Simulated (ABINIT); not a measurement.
# Band structure of BiBrO

BiBrO, tetragonal, space group P4/nmm (No. 129), a = 3.916 Å and c = 8.077 Å. These bands were taken from a PBEsol calculation by ABINIT (a plane-wave cutoff of 1143 eV). Dots are the computed points. Zero is the top of the valence band.

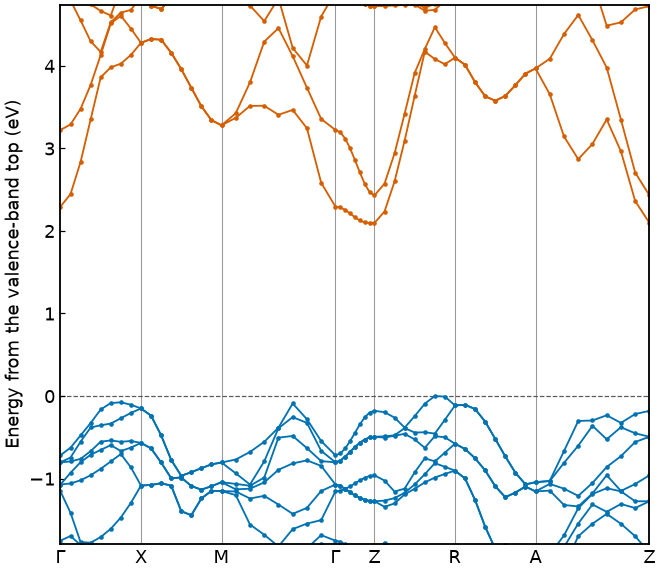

On the lines shown, the highest filled state is between R and Z (about 25 % of the way from R), the lowest empty one between Z and Γ (about 13 % of the way from Z). That makes an indirect gap of 2.10 eV. Vertical transitions start at 2.28 eV, at Z. PBEsol as a rule gives too small a gap, so the measured one is probably larger. The run leaves out spin–orbit coupling, which for Bi splits and shifts bands noticeably.

| point | highest filled (eV) | lowest empty (eV) | difference (eV) |
| --- | --- | --- | --- |
| Γ | −0.72 | 2.29 | 3.01 |
| X | −0.15 | 4.28 | 4.43 |
| M | −0.81 | 3.28 | 4.08 |
| Z | −0.18 | 2.10 | 2.28 |
| R | −0.11 | 4.10 | 4.21 |
| A | −1.04 | 3.97 | 5.01 |

Wall times in the study that this comes from, which may hold more runs than are used here (ABINIT, PBEsol, BiBrO, 6 atoms, cutoff 42 Ha), all on 24 MPI ranks of Arm Neoverse N1, shared host:

| run | k-mesh | wall time |
| --- | --- | --- |
| SCF | 6×6×4 | 2.1 min |
| bands | – | 1.8 min |

Each time is that of one step. Some steps read the files of earlier runs, which need not all be listed here.
